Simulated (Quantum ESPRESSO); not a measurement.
## How volume moves the moments of MnSe

Wanted: the trend of the moments of MnSe with volume.

Calculated with Quantum ESPRESSO 7.5; PBE with U = 4 eV on Mn d (ortho-atomic projectors); plane waves with GBRV 1.5 PBE potentials, no spin-orbit coupling.

The database entry behind the starting cell differs from later determinations by our own check (about 0.4 % short), so it need not match the best structure at ambient conditions.

## 1. The structure

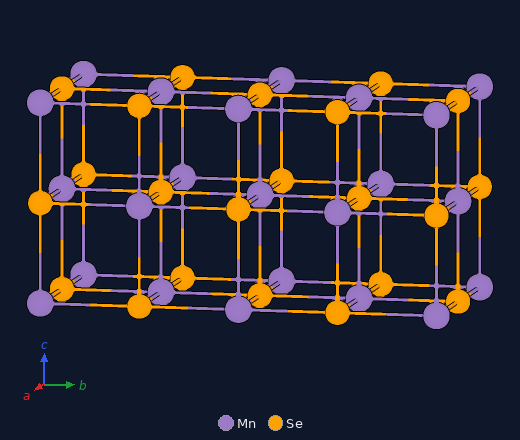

The starting structure, seen slightly off an axis (manganese light purple, selenium orange). 1×2×1 cells are drawn. This picture shows the conventional cell, with its axes. Some periodic images of atoms are drawn too.

The cell comes from the Crystallography Open Database.

The settings of this session are cheaper than careful work needs (see the inputs), so it shows what such settings give, not the properties of the crystal.

## 2. Volume 0.8, ferro +

All lengths scale alike; the factor is that of the volume. Atoms keep their fractional places. Seeded atoms are those given a starting moment.

File pw.in:

```
&CONTROL
  calculation = 'scf'
  prefix = 'pwscf'
  outdir = './tmp'
  pseudo_dir = './pseudo'
  disk_io = 'nowf'
  tprnfor = .true.
  tstress = .true.
/
&SYSTEM
  ibrav = 0
  celldm(1) = 8
  nat = 2
  ntyp = 2
  ecutwfc = 40
  ecutrho = 280
  nbnd = 19
  occupations = 'smearing'
  smearing = 'fd'
  degauss = 0.00734986
  nspin = 2
  starting_magnetization(1) = 0.3
  starting_magnetization(2) = 0
/
&ELECTRONS
  conv_thr = 4d-09
  electron_maxstep = 150
  mixing_beta = 0.3
/
ATOMIC_SPECIES
Mn     54.9380 mn_pbe_v1.5.uspp.F.UPF
Se     78.9710 se_pbe_v1.uspp.F.UPF
CELL_PARAMETERS alat
   0.0000000000000    0.5964505541493    0.5964505541493
   0.5964505541493    0.0000000000000    0.5964505541493
   0.5964505541493    0.5964505541493    0.0000000000000
ATOMIC_POSITIONS crystal
Mn      0.0000000000    0.0000000000    0.0000000000
Se      0.5000000000    0.5000000000    0.5000000000
K_POINTS automatic
4 4 4 0 0 0
HUBBARD {ortho-atomic}
U Mn-3d 4.0000
```

The run is started by

```
OMP_NUM_THREADS=1 mpirun -n 2 pw.x -nk 2 -in pw.in > pw.out
```

What it wrote:

```text
Program PWSCF v.7.5 starts

     Message from routine setup:
     using ibrav=0 with symmetry is DISCOURAGED, use correct ibrav instead

     K-points division:     npool     =       2
     Subspace diagonalization in iterative solution of the eigenvalue problem:

     bravais-lattice index     =            0
     lattice parameter (alat)  =       8.0000  a.u.
     unit-cell volume          =     217.2818 (a.u.)^3
     number of atoms/cell      =            2
     number of atomic types    =            2
     number of electrons       =        21.00
     number of Kohn-Sham states=           19
     kinetic-energy cutoff     =      40.0000  Ry
     charge density cutoff     =     280.0000  Ry
     scf convergence threshold =      4.0E-09
     mixing beta               =       0.3000
     number of iterations used =            8  plain     mixing
     Exchange-correlation= SLA  PW   PBE  PBE
                           (   1   4   3   4   0   0   0)
     Hubbard projectors: ortho-atomic
     Hubbard parameters of DFT+U (Dudarev formulation) in eV:
     U(Mn-3d) =  4.0000

     Internal variables: lda_plus_u =T, lda_plus_u_kind = 0

     Internal variables: orbital_resolved =F, hub_pot_fix =F, apply_U = F

     celldm(1)=   8.000000  celldm(2)=   0.000000  celldm(3)=   0.000000
     celldm(4)=   0.000000  celldm(5)=   0.000000  celldm(6)=   0.000000

     crystal axes: (cart. coord. in units of alat)
               a(1) = (   0.000000   0.596451   0.596451 )
               a(2) = (   0.596451   0.000000   0.596451 )
               a(3) = (   0.596451   0.596451   0.000000 )

     reciprocal axes: (cart. coord. in units 2 pi/alat)
               b(1) = ( -0.838292  0.838292  0.838292 )
               b(2) = (  0.838292 -0.838292  0.838292 )
               b(3) = (  0.838292  0.838292 -0.838292 )

     PseudoPot. # 1 for Mn read from file:
     mn_pbe_v1.5.uspp.F.UPF
     Pseudo is Ultrasoft + core correction, Zval = 15.0

     PseudoPot. # 2 for Se read from file:
     se_pbe_v1.uspp.F.UPF
     Pseudo is Ultrasoft + core correction, Zval =  6.0

     atomic species   valence    mass     pseudopotential
     Mn               15.00    54.93800     Mn( 1.00)
     Se                6.00    78.97100     Se( 1.00)

     Starting magnetic structure
     atomic species   magnetization
     Mn              0.300
     Se              0.000

     48 Sym. Ops., with inversion, found

   Cartesian axes

     site n.     atom                  positions (alat units)
         1        Mn     tau(   1) = (   0.0000000   0.0000000   0.0000000  )
         2        Se     tau(   2) = (   0.5964506   0.5964506   0.5964506  )

     number of k points=     8  Fermi-Dirac smearing, width (Ry)=  0.0073
                       cart. coord. in units 2pi/alat
        k(    1) = (   0.0000000   0.0000000   0.0000000), wk =   0.0156250
        k(    2) = (   0.2095731   0.2095731  -0.2095731), wk =   0.1250000
        k(    3) = (  -0.4191462  -0.4191462   0.4191462), wk =   0.0625000
        k(    4) = (   0.4191462   0.0000000   0.0000000), wk =   0.0937500
        k(    5) = (  -0.2095731  -0.6287193   0.6287193), wk =   0.3750000
        k(    6) = (   0.0000000  -0.4191462   0.4191462), wk =   0.1875000
        k(    7) = (  -0.8382925   0.0000000   0.0000000), wk =   0.0468750
        k(    8) = (  -0.8382925   0.4191462   0.0000000), wk =   0.0937500

     Dense  grid:    17153 G-vectors     FFT dimensions: (  36,  36,  36)

     Smooth grid:     7391 G-vectors     FFT dimensions: (  27,  27,  27)

     Check: negative core charge=   -0.000029
     Generating pointlists ...
     new r_m :   0.2460 (alat units)  1.9683 (a.u.) for type    1
     new r_m :   0.2460 (alat units)  1.9683 (a.u.) for type    2

     Initial potential from superposition of free atoms

     starting charge      20.4998, renormalised to      21.0000

     STARTING HUBBARD OCCUPATIONS:

     =================== HUBBARD OCCUPATIONS ===================
     ------------------------ ATOM    1 ------------------------
     Tr[ns(  1)] (up, down, total) =   5.00000  0.00000  5.00000
     Atomic magnetic moment for atom   1 =   5.00000
     [... lines left out ...]
     Number of occupied Hubbard levels =    5.0000

     Atomic wfc used for Hubbard projectors are orthogonalized

     Starting wfcs are   17 randomized atomic wfcs +    2 random wfcs

     Self-consistent Calculation

     iteration #  1     ecut=    40.00 Ry     beta= 0.30
     Davidson diagonalization with overlap
     ethr =  1.00E-02,  avg # of iterations =  4.8

     =================== HUBBARD OCCUPATIONS ===================
     ------------------------ ATOM    1 ------------------------
     Tr[ns(  1)] (up, down, total) =   4.78257  0.27858  5.06114
     Atomic magnetic moment for atom   1 =   4.50399
     [... lines left out ...]
     Number of occupied Hubbard levels =    5.0611

     total energy              =    -254.64356602 Ry
     estimated scf accuracy    <       0.47303305 Ry

     total magnetization       =     4.78 Bohr mag/cell
     absolute magnetization    =     4.78 Bohr mag/cell

     iteration #  2     ecut=    40.00 Ry     beta= 0.30
     Davidson diagonalization with overlap
     ethr =  2.25E-03,  avg # of iterations =  1.8

     total energy              =    -254.73315961 Ry
     estimated scf accuracy    <       0.01577021 Ry

     total magnetization       =     4.76 Bohr mag/cell
     absolute magnetization    =     4.76 Bohr mag/cell

     [... further iterations left out ...]

     iteration #  9     ecut=    40.00 Ry     beta= 0.30
     Davidson diagonalization with overlap
     ethr =  6.69E-09,  avg # of iterations =  1.8

     negative rho (up, down):  0.000E+00 5.140E-04

     total energy              =    -254.74065704 Ry
     estimated scf accuracy    <       0.00000026 Ry

     total magnetization       =     4.77 Bohr mag/cell
     absolute magnetization    =     4.77 Bohr mag/cell

     iteration # 10     ecut=    40.00 Ry     beta= 0.30
     Davidson diagonalization with overlap
     ethr =  1.23E-09,  avg # of iterations =  3.3

     negative rho (up, down):  0.000E+00 5.139E-04

     Magnetic moment per site  (integrated on atomic sphere of radius R)
     atom   1 (R=0.246)  charge= 13.2011  magn=  4.2788
     atom   2 (R=0.246)  charge=  4.0257  magn=  0.1012

     End of self-consistent calculation

     =================== HUBBARD OCCUPATIONS ===================
     ------------------------ ATOM    1 ------------------------
     Tr[ns(  1)] (up, down, total) =   4.93147  0.45983  5.39130
     Atomic magnetic moment for atom   1 =   4.47165
     [... lines left out ...]
     Number of occupied Hubbard levels =    5.3913

     [... lines left out ...]
     the Fermi energy is    13.7188 ev

!    total energy              =    -254.74065716 Ry
     estimated scf accuracy    <          3.2E-09 Ry
     smearing contrib. (-TS)   =      -0.00146471 Ry
     internal energy E=F+TS    =    -254.73919245 Ry

     The total energy is F=E-TS. E is the sum of the following terms:
     one-electron contribution =    -123.83298662 Ry
     hartree contribution      =      71.74202804 Ry
     xc contribution           =     -56.77162681 Ry
     ewald contribution        =    -145.94681308 Ry
     Hubbard energy            =       0.07020602 Ry

     total magnetization       =     4.77 Bohr mag/cell
     absolute magnetization    =     4.77 Bohr mag/cell

     convergence has been achieved in  10 iterations

     negative rho (up, down):  0.000E+00 5.139E-04

     Forces acting on atoms (cartesian axes, Ry/au):

     atom    1 type  1   force =     0.00000000    0.00000000   -0.00000000
     atom    2 type  2   force =     0.00000000    0.00000000   -0.00000000

     Total force =     0.000000     Total SCF correction =     0.000000

     Computing stress (Cartesian axis) and pressure

     negative rho (up, down):  0.000E+00 5.139E-04
          total   stress  (Ry/bohr**3)                   (kbar)     P=      315.64
   0.00214565  -0.00000000   0.00000000          315.64       -0.00        0.00
  -0.00000000   0.00214565   0.00000000           -0.00      315.64        0.00
   0.00000000  -0.00000000   0.00214565            0.00       -0.00      315.64

=------------------------------------------------------------------------------=
   JOB DONE.
=------------------------------------------------------------------------------=
```

Run time: 6.1 s. Hardware: 2 MPI ranks of Arm Neoverse V1, shared host; peak memory 0.17 GiB; 12 s of CPU time.

Spin moment in the atom's sphere by atom:

```csv
atom,spin moment in the atom's sphere (μB)
Mn1,4.28
Se2,0.10
```

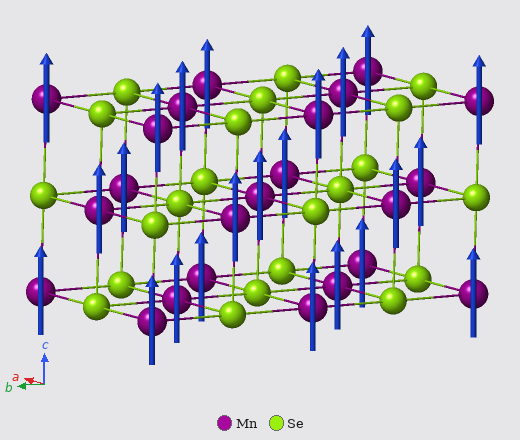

Spin moment in the atom's sphere as arrows, the longest 4.28 μB. Up and down stand for the sign. Arrows give size and sign along the axis of quantisation, drawn up and down the page. 1×2×1 conventional cells are drawn. Some periodic images of atoms are drawn too.

Numbers from this step:

* smearing term TS: 0.01993 eV
* pressure: 31.56 GPa
* magnetization: 4.768 μB
* absolute magnetization: 4.769 μB
* final state: ferromagnetic

## 3. Volume 0.8, antiferro q=(0,1/2,1/2) +-

The wavevector q is in fractions of the reciprocal vectors of the crystal's primitive cell, as the cells of these inputs are built from it; moments change sign between cells as cos(2π q·R).

File pw.in:

```
&CONTROL
  calculation = 'scf'
  prefix = 'pwscf'
  outdir = './tmp'
  pseudo_dir = './pseudo'
  disk_io = 'nowf'
  tprnfor = .true.
  tstress = .true.
/
&SYSTEM
  ibrav = 0
  celldm(1) = 8
  nat = 4
  ntyp = 3
  ecutwfc = 40
  ecutrho = 280
  nbnd = 30
  occupations = 'smearing'
  smearing = 'fd'
  degauss = 0.00734986
  nspin = 2
  starting_magnetization(1) = 0.3
  starting_magnetization(2) = -0.3
  starting_magnetization(3) = 0
/
&ELECTRONS
  conv_thr = 8d-09
  electron_maxstep = 150
  mixing_beta = 0.3
/
ATOMIC_SPECIES
Mn1    54.9380 mn_pbe_v1.5.uspp.F.UPF
Mn2    54.9380 mn_pbe_v1.5.uspp.F.UPF
Se     78.9710 se_pbe_v1.uspp.F.UPF
CELL_PARAMETERS alat
   0.0000000000000    0.5964505541493    0.5964505541493
   1.1929011082961    0.0000000000000    1.1929011082961
   1.1929011082961    0.5964505541493    0.5964505541493
ATOMIC_POSITIONS crystal
Mn1     0.0000000000    0.0000000000    0.0000000000
Mn2     0.0000000000    0.5000000000    0.0000000000
Se      0.5000000000    0.0000000000    0.5000000000
Se      0.5000000000    0.5000000000    0.5000000000
K_POINTS automatic
4 2 4 0 0 0
HUBBARD {ortho-atomic}
U Mn1-3d 4.0000
U Mn2-3d 4.0000
```

What it wrote:

```text
     [... lines left out ...]
Program PWSCF v.7.5 starts
     [... lines left out ...]
     number of atoms/cell      =            4
     [... lines left out ...]
     number of electrons       =        42.00
     number of Kohn-Sham states=           30
     kinetic-energy cutoff     =      40.0000  Ry
     charge density cutoff     =     280.0000  Ry
     scf convergence threshold =      8.0E-09
     [... lines left out ...]
     16 Sym. Ops., with inversion, found
     [... lines left out ...]
     number of k points=    10  Fermi-Dirac smearing, width (Ry)=  0.0073
     [... lines left out ...]
     iteration # 12     ecut=    40.00 Ry     beta= 0.30
     [... lines left out ...]
     Magnetic moment per site  (integrated on atomic sphere of radius R)
     atom   1 (R=0.246)  charge= 13.2019  magn=  4.2629
     atom   2 (R=0.246)  charge= 13.2019  magn= -4.2629
     atom   3 (R=0.246)  charge=  4.0327  magn= -0.0428
     atom   4 (R=0.246)  charge=  4.0327  magn=  0.0428
     [... lines left out ...]
     Tr[ns(  1)] (up, down, total) =   4.93475  0.44711  5.38186
     [... lines left out ...]
     Tr[ns(  2)] (up, down, total) =   0.44710  4.93475  5.38185
     [... lines left out ...]
     the Fermi energy is    13.7439 ev
!    total energy              =    -509.48384966 Ry
     estimated scf accuracy    <          3.0E-09 Ry
     smearing contrib. (-TS)   =      -0.00280564 Ry
     [... lines left out ...]
     total magnetization       =     0.00 Bohr mag/cell
     absolute magnetization    =     9.31 Bohr mag/cell
     convergence has been achieved in  12 iterations
     [... lines left out ...]
     Total force =     0.000000     Total SCF correction =     0.000000
     [... lines left out ...]
          total   stress  (Ry/bohr**3)                   (kbar)     P=      321.83
     [... lines left out ...]
```

The job ended after 33 s (2 MPI ranks; peak memory 0.28 GiB).

Spin moment in the atom's sphere by atom:

```csv
atom,spin moment in the atom's sphere (μB)
Mn1,4.26
Mn2,-4.26
Se3,-0.04
Se4,0.04
```

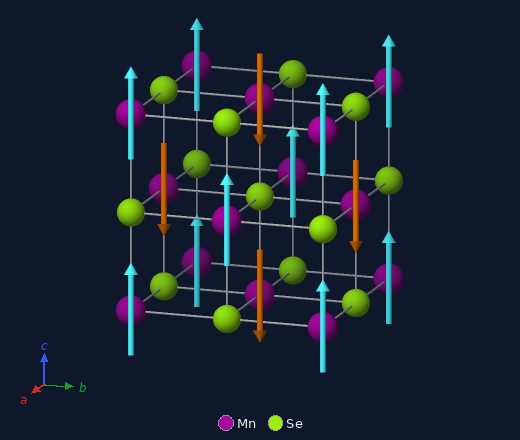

Spin moment in the atom's sphere as arrows, the longest 4.26 μB. Up and down stand for the sign. Arrows give size and sign along the axis of quantisation, drawn up and down the page. The two directions have two colours. Some periodic images of atoms are drawn too.

Read from the output:

```yaml
smearing_term_ts: 0.03817 eV
pressure: 32.18 GPa
magnetization: 0 μB
absolute_magnetization: 9.315 μB
final_state: antiferromagnetic
```

## 4. Volume 0.8, no spin polarisation

File pw.in:

```
&CONTROL
  calculation = 'scf'
  prefix = 'pwscf'
  outdir = './tmp'
  pseudo_dir = './pseudo'
  disk_io = 'nowf'
  tprnfor = .true.
  tstress = .true.
/
&SYSTEM
  ibrav = 0
  celldm(1) = 8
  nat = 2
  ntyp = 2
  ecutwfc = 40
  ecutrho = 280
  nbnd = 17
  occupations = 'smearing'
  smearing = 'fd'
  degauss = 0.00734986
/
&ELECTRONS
  conv_thr = 4d-09
  electron_maxstep = 150
  mixing_beta = 0.3
/
ATOMIC_SPECIES
Mn     54.9380 mn_pbe_v1.5.uspp.F.UPF
Se     78.9710 se_pbe_v1.uspp.F.UPF
CELL_PARAMETERS alat
   0.0000000000000    0.5964505541493    0.5964505541493
   0.5964505541493    0.0000000000000    0.5964505541493
   0.5964505541493    0.5964505541493    0.0000000000000
ATOMIC_POSITIONS crystal
Mn      0.0000000000    0.0000000000    0.0000000000
Se      0.5000000000    0.5000000000    0.5000000000
K_POINTS automatic
4 4 4 0 0 0
HUBBARD {ortho-atomic}
U Mn-3d 4.0000
```

What it wrote:

```text
     [... lines left out ...]
Program PWSCF v.7.5 starts
     [... lines left out ...]
     number of atoms/cell      =            2
     [... lines left out ...]
     number of electrons       =        21.00
     number of Kohn-Sham states=           17
     kinetic-energy cutoff     =      40.0000  Ry
     charge density cutoff     =     280.0000  Ry
     scf convergence threshold =      4.0E-09
     [... lines left out ...]
     48 Sym. Ops., with inversion, found
     [... lines left out ...]
     number of k points=     8  Fermi-Dirac smearing, width (Ry)=  0.0073
     [... lines left out ...]
     iteration # 14     ecut=    40.00 Ry     beta= 0.30
     [... lines left out ...]
     Tr[ns(  1)] =   5.91019
     [... lines left out ...]
     the Fermi energy is    11.5263 ev
!    total energy              =    -254.49328592 Ry
     estimated scf accuracy    <          1.9E-09 Ry
     smearing contrib. (-TS)   =      -0.00802654 Ry
     [... lines left out ...]
     convergence has been achieved in  14 iterations
     [... lines left out ...]
     Total force =     0.000000     Total SCF correction =     0.000000
     [... lines left out ...]
          total   stress  (Ry/bohr**3)                   (kbar)     P=       29.00
     [... lines left out ...]
```

The job ended after 4.4 s (2 MPI ranks; peak memory 0.16 GiB).

Numbers from this step:

```yaml
smearing_term_ts: 0.1092 eV
pressure: 2.900 GPa
final_state: non-magnetic (no spin polarisation)
```

(Part 1 of 2 ends here.)

[Logs and program files are shortened in this print: banners, set-up blocks, solver, clock and traceback lines can be left out without a mark of their own.]

[Logs are printed without paths, hosts, clocks, repeated set-up lines and the standing remarks that a program may print on its own settings, such as how far it seeks lower states.]

[Hosts, paths, dates, database ids (printed as entryN), source tags and the programs' standing remarks are cut or masked in the printed files.]

[Where a cell is said to come from a database of computed structures, the database is the Materials Project.]
